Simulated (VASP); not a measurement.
## YVO4 (Wakefieldite-(Y)): what each functional gives, and what it costs

Aim: compute the gap of YVO4 (Wakefieldite-(Y)) from the cheapest level upwards and hold each value against experiment. The levels: LDA, PBEsol, r2SCAN, TB-mBJ, BLYP, SCAN and HSE06. The start is a cell from a database of measured crystal structures.

Method: LDA, spin-polarised from a ferromagnetic start; plane waves and PAW (Y_sv, V_sv, O), in the first sound run; inputs show where later runs differ, in VASP 6.6.1.

Experimental background.

For YVO4, zircon (flux-grown single crystal), “The electronic structure of zircon-type orthovanadates: Effects of high-pressure and cation substitution” (2012, arxiv:1201.5248) gives, by optical absorption and reflectance: band gap (direct gap at ambient pressure) 3.8 eV [experimental value restated in the paper's theory part; optical absorption edge].

This is a report of a sequence of runs, with most program output left out.

## (1) Starting point

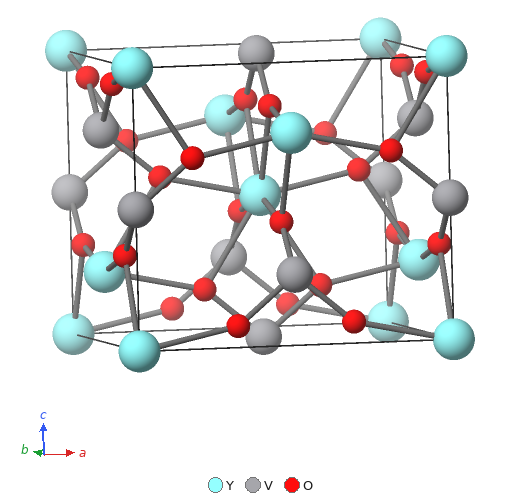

Start, viewed slightly off an axis; yttrium teal, vanadium grey, oxygen red. This picture shows the conventional cell, with its axes. Some periodic images of atoms are drawn too.

## (2) Bands with LDA

The mesh alone shows little of the dispersion and can miss band extrema, so KPOINTS_OPT adds a path through the symmetry points after the self-consistent cycle. LDA, the lowest rung, knows the local density alone.

INCAR

```
SYSTEM = YVO4
PREC = Accurate
ENCUT = 520
EDIFF = 1E-06
NELM = 100
ISMEAR = 0
SIGMA = 0.02
LREAL = .FALSE.
ALGO = Normal
GGA = CA
NBANDS = 85
ISPIN = 2
MAGMOM = 0 0 2 2 0 0 0 0 0 0 0 0
LASPH = .TRUE.
LMAXMIX = 4
LORBIT = 11
LWAVE = .FALSE.
LCHARG = .FALSE.
KPAR = 2
NCORE = 4
```

POSCAR

```
YVO4
1.0
   -3.5591500000      3.5591500000      3.1446500000
    3.5591500000     -3.5591500000      3.1446500000
    3.5591500000      3.5591500000     -3.1446500000
Y V O
2 2 8
Direct
    0.7500000000      0.2500000000      0.5000000000
    0.0000000000      0.0000000000      0.0000000000
    0.5000000000      0.5000000000      0.0000000000
    0.2500000000      0.7500000000      0.5000000000
    0.5100000000      0.3258000000      0.1842000000
    0.0758000000      0.3916000000      0.3158000000
    0.1416000000      0.3258000000      0.8158000000
    0.0758000000      0.7600000000      0.6842000000
    0.2400000000      0.9242000000      0.3158000000
    0.6742000000      0.4900000000      0.8158000000
    0.6084000000      0.9242000000      0.6842000000
    0.6742000000      0.8584000000      0.1842000000
```

KPOINTS

```
Automatic mesh
0
Gamma
3 3 3
0 0 0
```

KPOINTS_OPT

```
Line mode
12
Line-mode
Reciprocal
  0.00000000   0.00000000   0.00000000 GAMMA
  0.00000000   0.00000000   0.50000000 X

  0.00000000   0.00000000   0.50000000 X
 -0.50000000   0.50000000   0.50000000 M

 -0.50000000   0.50000000   0.50000000 M
  0.00000000   0.00000000   0.00000000 GAMMA

  0.00000000   0.00000000   0.00000000 GAMMA
  0.44516056   0.44516056  -0.44516056 Z

  0.44516056   0.44516056  -0.44516056 Z
  0.25000000   0.25000000   0.25000000 P

  0.25000000   0.25000000   0.25000000 P
  0.00000000   0.50000000   0.00000000 N

  0.00000000   0.50000000   0.00000000 N
 -0.44516056   0.55483944   0.44516056 Z1

 -0.44516056   0.55483944   0.44516056 Z1
 -0.50000000   0.50000000   0.50000000 M

  0.00000000   0.00000000   0.50000000 X
  0.25000000   0.25000000   0.25000000 P
```

PAW data sets: Y_sv, V_sv and O (PBE family, release 64).

The run is started by

```
$ mpirun -np 8 vasp_std
```

The job ended after 16 min (8 MPI ranks of AMD EPYC 7571, shared host; peak memory 2.3 GiB).

The moments of the start collapse, so the state is non-magnetic; other starts or orders were not tried. The PAW data sets were made with PBE, though LDA sets exist; this is a small mismatch. At this level the cell is under a tension of 5.0 GPa, so at these settings it is away from equilibrium.

Numbers from this step:

```yaml
electronic_cycles: 17
electrons: 96
bands: 85
irreducible_k_points: 6
symmetry_operations: 16
free_energy_toten: -116.7937 eV
fermi_energy: 1.142 eV
pressure: -4.972 GPa
metallic: no
least_gap_on_mesh_and_path: 2.828 eV
least_direct_gap_on_mesh_and_path: 2.828 eV
valence_top_at_k: 0.04047, 0.04047, -0.04047
conduction_bottom_at_k: 0, 0, 0
least_direct_gap_at_k: 0, 0, 0
```

Both spin channels agree. Electronic bands along the path, in eV, zero at the valence-band top; v1 is the highest filled band, c1 the lowest empty one:

| point | v4 | v3 | v2 | v1 | c1 | c2 | c3 | c4 |
| --- | --- | --- | --- | --- | --- | --- | --- | --- |
| Γ | -0.40 | -0.40 | -0.40 | 0.00 | 2.83 | 3.56 | 3.79 | 3.85 |
| X | -0.79 | -0.79 | -0.37 | -0.37 | 3.54 | 3.54 | 3.72 | 3.72 |
| M | -0.82 | -0.82 | -0.57 | -0.57 | 3.60 | 3.60 | 3.91 | 3.91 |
| Γ | -0.40 | -0.40 | -0.40 | 0.00 | 2.83 | 3.56 | 3.79 | 3.85 |
| Z | -0.86 | -0.86 | -0.49 | -0.49 | 3.60 | 3.63 | 3.83 | 3.95 |
| P | -0.88 | -0.88 | -0.32 | -0.32 | 3.72 | 3.72 | 3.76 | 3.76 |
| N | -0.88 | -0.78 | -0.16 | -0.15 | 3.61 | 3.71 | 3.72 | 3.75 |
| Z1 | -0.86 | -0.86 | -0.49 | -0.49 | 3.60 | 3.63 | 3.83 | 3.95 |
| M | -0.82 | -0.82 | -0.57 | -0.57 | 3.60 | 3.60 | 3.91 | 3.91 |
| jump to X | -0.79 | -0.79 | -0.37 | -0.37 | 3.54 | 3.54 | 3.72 | 3.72 |
| P | -0.88 | -0.88 | -0.32 | -0.32 | 3.72 | 3.72 | 3.76 | 3.76 |

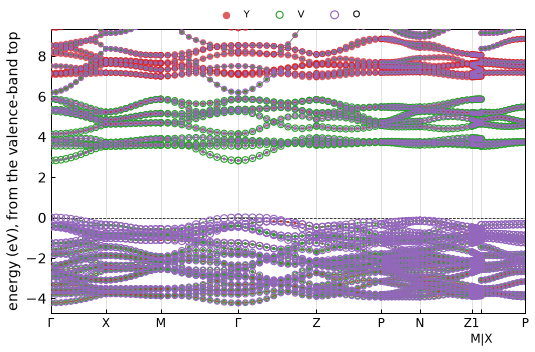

Electronic bands along the path; dots are coloured as in the legend, and their area grows with the weight.

The spin moment in the PAW sphere vanishes on all atoms.

Force by atom:

| atom | x (eV/Å) | y (eV/Å) | z (eV/Å) | size |
| --- | --- | --- | --- | --- |
| Y1 | 0.0000 | 0.0000 | 0.0000 | 0.0000 |
| Y2 | 0.0000 | 0.0000 | 0.0000 | 0.0000 |
| V3 | 0.0000 | 0.0000 | 0.0000 | 0.0000 |
| V4 | 0.0000 | 0.0000 | 0.0000 | 0.0000 |
| O5 | 0.0000 | 0.0306 | -0.0604 | 0.0677 |
| O6 | -0.0306 | 0.0000 | -0.0604 | 0.0677 |
| O7 | 0.0000 | -0.0306 | -0.0604 | 0.0677 |
| O8 | 0.0306 | 0.0000 | -0.0604 | 0.0677 |
| O9 | 0.0000 | -0.0306 | 0.0604 | 0.0677 |
| O10 | -0.0306 | 0.0000 | 0.0604 | 0.0677 |
| O11 | 0.0000 | 0.0306 | 0.0604 | 0.0677 |
| O12 | 0.0306 | 0.0000 | 0.0604 | 0.0677 |

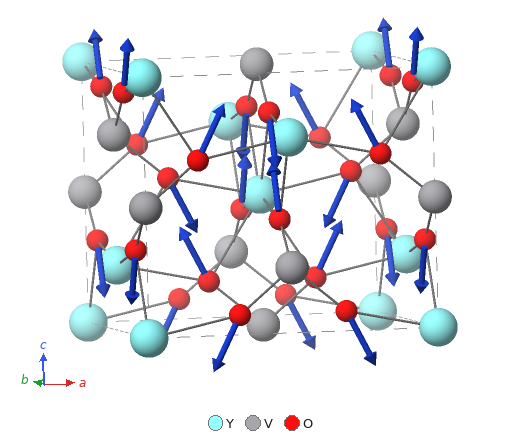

Force as arrows, the longest 0.0677 eV/Å. Some periodic images of atoms are drawn too.

The gap is 2.83 eV, direct. The direct gap lies -0.97 eV from the measured 3.80 eV.

## (3) Bands with PBEsol

This step: PBEsol, spin-polarised from a ferromagnetic start; plane waves and PAW (Y_sv, V_sv, O) (VASP 6.6.1).

PBEsol restores the gradient expansion of exchange and is tuned for the cells of solids.

Changes to INCAR since step 2:

```diff
@@ -9,3 +9,3 @@
 ALGO = Normal
-GGA = CA
+GGA = PS
 NBANDS = 85
```

POSCAR is that of step 2.

KPOINTS is that of step 2.

KPOINTS_OPT is that of step 2.

The run is started by

```
$ mpirun -np 8 vasp_std
```

Wall time 17 min (8 MPI ranks); peak memory 2.5 GiB; 1.9 h of CPU time.

The PAW data sets were made with PBE, which is usual practice but a small mismatch for other functionals.

Numbers from this step:

* free energy (TOTEN): -111.5444 eV
* Fermi energy: 1.393 eV
* pressure: -0.9674 GPa
* least gap on mesh and path: 2.891 eV
* least direct gap on mesh and path: 2.891 eV

Both spin channels agree. Electronic bands along the path, in eV, zero at the valence-band top; v1 is the highest filled band, c1 the lowest empty one:

| point | v4 | v3 | v2 | v1 | c1 | c2 | c3 | c4 |
| --- | --- | --- | --- | --- | --- | --- | --- | --- |
| Γ | -0.40 | -0.40 | -0.40 | 0.00 | 2.89 | 3.61 | 3.84 | 3.89 |
| X | -0.78 | -0.78 | -0.36 | -0.36 | 3.59 | 3.59 | 3.77 | 3.77 |
| M | -0.82 | -0.82 | -0.56 | -0.56 | 3.65 | 3.65 | 3.95 | 3.95 |
| Γ | -0.40 | -0.40 | -0.40 | 0.00 | 2.89 | 3.61 | 3.84 | 3.89 |
| Z | -0.85 | -0.85 | -0.48 | -0.48 | 3.65 | 3.68 | 3.87 | 3.99 |
| P | -0.87 | -0.87 | -0.32 | -0.32 | 3.77 | 3.77 | 3.81 | 3.81 |
| N | -0.87 | -0.77 | -0.16 | -0.15 | 3.66 | 3.76 | 3.77 | 3.80 |
| Z1 | -0.85 | -0.85 | -0.48 | -0.48 | 3.65 | 3.68 | 3.87 | 3.99 |
| M | -0.82 | -0.82 | -0.56 | -0.56 | 3.65 | 3.65 | 3.95 | 3.95 |
| jump to X | -0.78 | -0.78 | -0.36 | -0.36 | 3.59 | 3.59 | 3.77 | 3.77 |
| P | -0.87 | -0.87 | -0.32 | -0.32 | 3.77 | 3.77 | 3.81 | 3.81 |

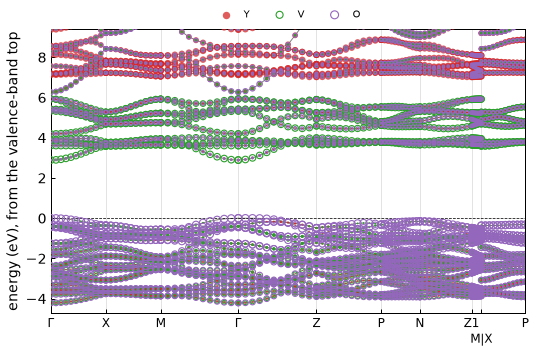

Electronic bands along the path; dots are coloured as in the legend, and their area grows with the weight.

Force by atom:

| atom | x (eV/Å) | y (eV/Å) | z (eV/Å) | size |
| --- | --- | --- | --- | --- |
| Y1 | 0.000 | 0.000 | 0.000 | 0.000 |
| Y2 | 0.000 | 0.000 | 0.000 | 0.000 |
| V3 | 0.000 | 0.000 | 0.000 | 0.000 |
| V4 | 0.000 | 0.000 | 0.000 | 0.000 |
| O5 | 0.000 | 0.150 | -0.112 | 0.187 |
| O6 | -0.150 | 0.000 | -0.112 | 0.187 |
| O7 | 0.000 | -0.150 | -0.112 | 0.187 |
| O8 | 0.150 | 0.000 | -0.112 | 0.187 |
| O9 | 0.000 | -0.150 | 0.112 | 0.187 |
| O10 | -0.150 | 0.000 | 0.112 | 0.187 |
| O11 | 0.000 | 0.150 | 0.112 | 0.187 |
| O12 | 0.150 | 0.000 | 0.112 | 0.187 |

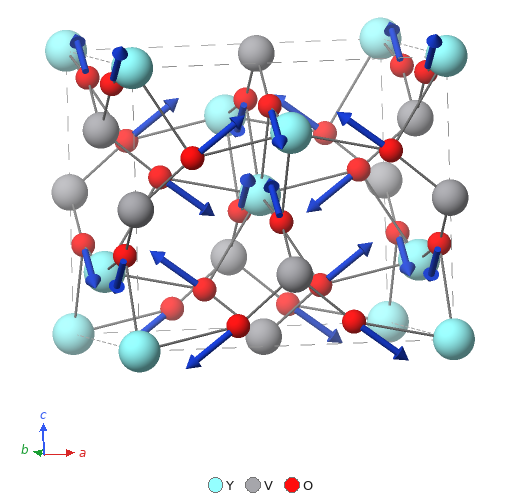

Force as arrows, the longest 0.187 eV/Å. Some periodic images of atoms are drawn too.

The gap is 2.89 eV, direct. Against LDA that is +0.06 eV; the cost is about the same. The direct gap lies -0.91 eV from the measured 3.80 eV.

## (4) Bands with r2SCAN

This step: r2SCAN, spin-polarised from a ferromagnetic start; plane waves and PAW (Y_sv, V_sv, O) (VASP 6.6.1).

r2SCAN adds the kinetic-energy density, costs more than a GGA and is run with LASPH.

Changes to INCAR since step 3:

```diff
@@ -9,3 +9,4 @@
 ALGO = Normal
-GGA = PS
+METAGGA = R2SCAN
+LASPH = .TRUE.
 NBANDS = 85
@@ -13,3 +14,2 @@
 MAGMOM = 0 0 2 2 0 0 0 0 0 0 0 0
-LASPH = .TRUE.
 LMAXMIX = 4
```

POSCAR is that of step 3.

KPOINTS is that of step 3.

KPOINTS_OPT is that of step 3.

The run is started by

```
$ mpirun -np 8 vasp_std
```

Elapsed: 34 min, on 8 MPI ranks; peak memory 2.5 GiB; 4.4 h of CPU time.

Both spin channels agree. Electronic bands along the path, in eV, zero at the valence-band top; v1 is the highest filled band, c1 the lowest empty one:

| point | v4 | v3 | v2 | v1 | c1 | c2 | c3 | c4 |
| --- | --- | --- | --- | --- | --- | --- | --- | --- |
| Γ | -0.39 | -0.39 | -0.39 | 0.00 | 3.32 | 4.04 | 4.24 | 4.26 |
| X | -0.78 | -0.78 | -0.37 | -0.37 | 4.01 | 4.01 | 4.15 | 4.15 |
| M | -0.81 | -0.81 | -0.56 | -0.56 | 4.07 | 4.07 | 4.31 | 4.31 |
| Γ | -0.39 | -0.39 | -0.39 | 0.00 | 3.32 | 4.04 | 4.24 | 4.26 |
| Z | -0.85 | -0.84 | -0.48 | -0.48 | 4.07 | 4.09 | 4.24 | 4.35 |
| P | -0.86 | -0.86 | -0.32 | -0.32 | 4.17 | 4.17 | 4.18 | 4.18 |
| N | -0.85 | -0.76 | -0.16 | -0.14 | 4.04 | 4.17 | 4.17 | 4.18 |
| Z1 | -0.85 | -0.84 | -0.48 | -0.48 | 4.07 | 4.09 | 4.24 | 4.35 |
| M | -0.81 | -0.81 | -0.56 | -0.56 | 4.07 | 4.07 | 4.31 | 4.31 |
| jump to X | -0.78 | -0.78 | -0.37 | -0.37 | 4.01 | 4.01 | 4.15 | 4.15 |
| P | -0.86 | -0.86 | -0.32 | -0.32 | 4.17 | 4.17 | 4.18 | 4.18 |

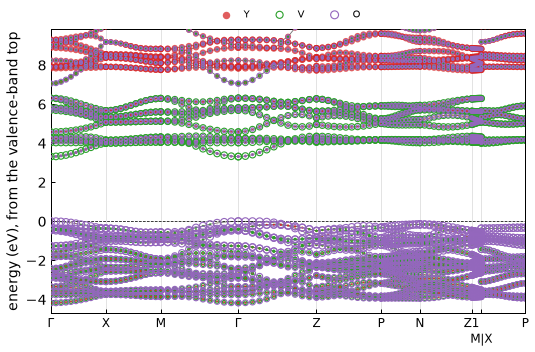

Electronic bands along the path; dots are coloured as in the legend, and their area grows with the weight.

The gap is 3.32 eV, direct. Against LDA that is +0.49 eV; this run took 2.1 times the core time. The direct gap lies -0.48 eV from the measured 3.80 eV.

## (5) Bands with TB-mBJ

This step: TB-mBJ, spin-polarised from a ferromagnetic start; plane waves and PAW (Y_sv, V_sv, O) (VASP 6.6.1).

TB-mBJ is a local potential fitted to gaps: it costs far less than a hybrid but gives no energy.

Changes to INCAR since step 4:

```diff
@@ -4,3 +4,3 @@
 EDIFF = 1E-06
-NELM = 100
+NELM = 150
 ISMEAR = 0
@@ -9,3 +9,3 @@
 ALGO = Normal
-METAGGA = R2SCAN
+METAGGA = MBJ
 LASPH = .TRUE.
```

POSCAR is that of step 4.

KPOINTS is that of step 4.

KPOINTS_OPT is that of step 4.

The run is started by

```
$ mpirun -np 8 vasp_std
```

Wall time 21 min (8 MPI ranks); peak memory 2.6 GiB; 2.8 h of CPU time.

This functional is a potential without an energy, so its energies, forces and stress mean nothing and are not read.

Both spin channels agree. Electronic bands along the path, in eV, zero at the valence-band top; v1 is the highest filled band, c1 the lowest empty one:

| point | v4 | v3 | v2 | v1 | c1 | c2 | c3 | c4 |
| --- | --- | --- | --- | --- | --- | --- | --- | --- |
| Γ | -0.36 | -0.35 | -0.35 | 0.00 | 3.85 | 4.40 | 4.54 | 4.54 |
| X | -0.69 | -0.69 | -0.30 | -0.30 | 4.37 | 4.37 | 4.47 | 4.47 |
| M | -0.72 | -0.72 | -0.51 | -0.51 | 4.39 | 4.39 | 4.56 | 4.56 |
| Γ | -0.36 | -0.35 | -0.35 | 0.00 | 3.85 | 4.40 | 4.54 | 4.54 |
| Z | -0.71 | -0.62 | -0.45 | -0.45 | 4.38 | 4.42 | 4.51 | 4.59 |
| P | -0.72 | -0.72 | -0.25 | -0.25 | 4.48 | 4.48 | 4.48 | 4.48 |
| N | -0.76 | -0.60 | -0.16 | -0.12 | 4.39 | 4.45 | 4.47 | 4.50 |
| Z1 | -0.71 | -0.62 | -0.45 | -0.45 | 4.38 | 4.42 | 4.51 | 4.59 |
| M | -0.72 | -0.72 | -0.51 | -0.51 | 4.39 | 4.39 | 4.56 | 4.56 |
| jump to X | -0.69 | -0.69 | -0.30 | -0.30 | 4.37 | 4.37 | 4.47 | 4.47 |
| P | -0.72 | -0.72 | -0.25 | -0.25 | 4.48 | 4.48 | 4.48 | 4.48 |

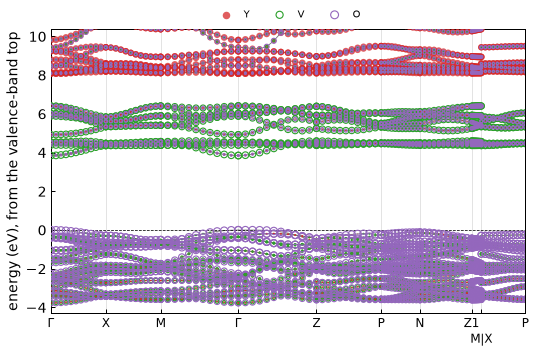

Electronic bands along the path; dots are coloured as in the legend, and their area grows with the weight.

The gap is 3.85 eV, direct. Against LDA that is +1.02 eV; this run took 1.3 times the core time. The direct gap lies +0.05 eV from the measured 3.80 eV.

## (6) Bands with BLYP

This step: BLYP, spin-polarised from a ferromagnetic start; plane waves and PAW (Y_sv, V_sv, O) (VASP 6.6.1).

BLYP comes from molecular chemistry and underbinds dense solids.

INCAR

```
SYSTEM = YVO4
PREC = Accurate
ENCUT = 520
EDIFF = 1E-06
NELM = 100
ISMEAR = 0
SIGMA = 0.02
LREAL = .FALSE.
ALGO = Normal
GGA = B5
ALDAX = 1
AGGAX = 1
AGGAC = 1
ALDAC = 0
NBANDS = 85
ISPIN = 2
MAGMOM = 0 0 2 2 0 0 0 0 0 0 0 0
LASPH = .TRUE.
LMAXMIX = 4
LORBIT = 11
LWAVE = .FALSE.
LCHARG = .FALSE.
KPAR = 2
NCORE = 4
```

POSCAR is that of step 5.

KPOINTS is that of step 5.

KPOINTS_OPT is that of step 5.

The run is started by

```
$ mpirun -np 8 vasp_std
```

Elapsed: 13 min, on 8 MPI ranks; peak memory 2.5 GiB.

At this level the cell is under a pressure of 9.1 GPa, so at these settings it is away from equilibrium.

Both spin channels agree. Electronic bands along the path, in eV, zero at the valence-band top; v1 is the highest filled band, c1 the lowest empty one:

| point | v4 | v3 | v2 | v1 | c1 | c2 | c3 | c4 |
| --- | --- | --- | --- | --- | --- | --- | --- | --- |
| Γ | -0.39 | -0.39 | -0.39 | 0.00 | 2.93 | 3.62 | 3.84 | 3.87 |
| X | -0.76 | -0.76 | -0.35 | -0.35 | 3.61 | 3.61 | 3.76 | 3.76 |
| M | -0.80 | -0.80 | -0.55 | -0.55 | 3.66 | 3.66 | 3.92 | 3.92 |
| Γ | -0.39 | -0.39 | -0.39 | 0.00 | 2.93 | 3.62 | 3.84 | 3.87 |
| Z | -0.83 | -0.83 | -0.48 | -0.48 | 3.66 | 3.69 | 3.85 | 3.96 |
| P | -0.84 | -0.84 | -0.31 | -0.31 | 3.78 | 3.78 | 3.79 | 3.79 |
| N | -0.84 | -0.74 | -0.15 | -0.15 | 3.65 | 3.76 | 3.77 | 3.78 |
| Z1 | -0.83 | -0.83 | -0.48 | -0.48 | 3.66 | 3.69 | 3.85 | 3.96 |
| M | -0.80 | -0.80 | -0.55 | -0.55 | 3.66 | 3.66 | 3.92 | 3.92 |
| jump to X | -0.76 | -0.76 | -0.35 | -0.35 | 3.61 | 3.61 | 3.76 | 3.76 |
| P | -0.84 | -0.84 | -0.31 | -0.31 | 3.78 | 3.78 | 3.79 | 3.79 |

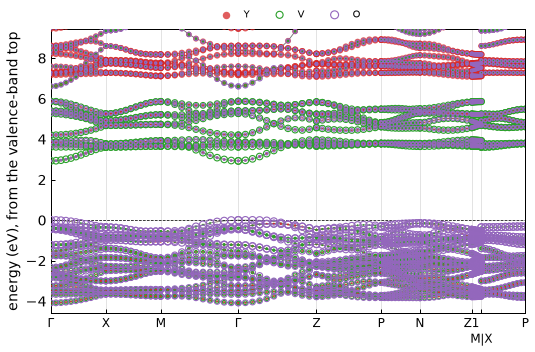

Electronic bands along the path; dots are coloured as in the legend, and their area grows with the weight.

The gap is 2.93 eV, direct. Against LDA that is +0.10 eV; the cost is about the same. The direct gap lies -0.87 eV from the measured 3.80 eV.

## (7) Bands with SCAN

This step: SCAN, spin-polarised from a ferromagnetic start; plane waves and PAW (Y_sv, V_sv, O) (VASP 6.6.1).

SCAN adds the kinetic-energy density; it is numerically more delicate than r2SCAN.

Changes to INCAR since step 6:

```diff
@@ -9,7 +9,4 @@
 ALGO = Normal
-GGA = B5
-ALDAX = 1
-AGGAX = 1
-AGGAC = 1
-ALDAC = 0
+METAGGA = SCAN
+LASPH = .TRUE.
 NBANDS = 85
@@ -17,3 +14,2 @@
 MAGMOM = 0 0 2 2 0 0 0 0 0 0 0 0
-LASPH = .TRUE.
 LMAXMIX = 4
```

POSCAR is that of step 6.

KPOINTS is that of step 6.

KPOINTS_OPT is that of step 6.

The run is started by

```
$ mpirun -np 8 vasp_std
```

Run time: 37 min. Hardware: 8 MPI ranks; peak memory 2.5 GiB; 4.2 h of CPU time.

Both spin channels agree. Electronic bands along the path, in eV, zero at the valence-band top; v1 is the highest filled band, c1 the lowest empty one:

| point | v4 | v3 | v2 | v1 | c1 | c2 | c3 | c4 |
| --- | --- | --- | --- | --- | --- | --- | --- | --- |
| Γ | -0.40 | -0.39 | -0.39 | 0.00 | 3.31 | 4.04 | 4.24 | 4.25 |
| X | -0.78 | -0.78 | -0.37 | -0.37 | 4.01 | 4.01 | 4.15 | 4.15 |
| M | -0.81 | -0.81 | -0.56 | -0.56 | 4.06 | 4.06 | 4.31 | 4.31 |
| Γ | -0.40 | -0.39 | -0.39 | 0.00 | 3.31 | 4.04 | 4.24 | 4.25 |
| Z | -0.85 | -0.85 | -0.49 | -0.49 | 4.06 | 4.09 | 4.24 | 4.35 |
| P | -0.86 | -0.86 | -0.32 | -0.32 | 4.17 | 4.17 | 4.18 | 4.18 |
| N | -0.85 | -0.76 | -0.16 | -0.14 | 4.03 | 4.16 | 4.17 | 4.17 |
| Z1 | -0.85 | -0.85 | -0.49 | -0.49 | 4.06 | 4.09 | 4.24 | 4.35 |
| M | -0.81 | -0.81 | -0.56 | -0.56 | 4.06 | 4.06 | 4.31 | 4.31 |
| jump to X | -0.78 | -0.78 | -0.37 | -0.37 | 4.01 | 4.01 | 4.15 | 4.15 |
| P | -0.86 | -0.86 | -0.32 | -0.32 | 4.17 | 4.17 | 4.18 | 4.18 |

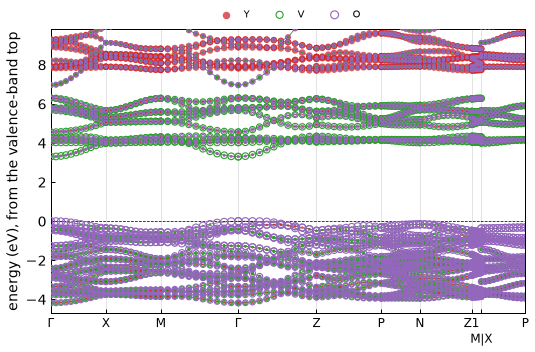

Electronic bands along the path; dots are coloured as in the legend, and their area grows with the weight.

The gap is 3.31 eV, direct. Against LDA that is +0.48 eV; this run took 2.3 times the core time. The direct gap lies -0.49 eV from the measured 3.80 eV.

[end of part 1 of 2]

[Lines on the potential files, build, host, timing and source positions are cut from VASP's logs without a mark.]

[Logs are printed without paths, hosts, clocks, repeated set-up lines and the standing remarks that a program may print on its own settings, such as how far it seeks lower states.]

[Hosts, paths, dates, database ids (printed as entryN), source tags and the programs' standing remarks are cut or masked in the printed files.]

[A measured line is paired with the nearest computed mode of its activity, which favours agreement.]

[In band tables of VASP the shares of atoms and orbitals are scaled to a sum of 1 inside the atoms' spheres.]
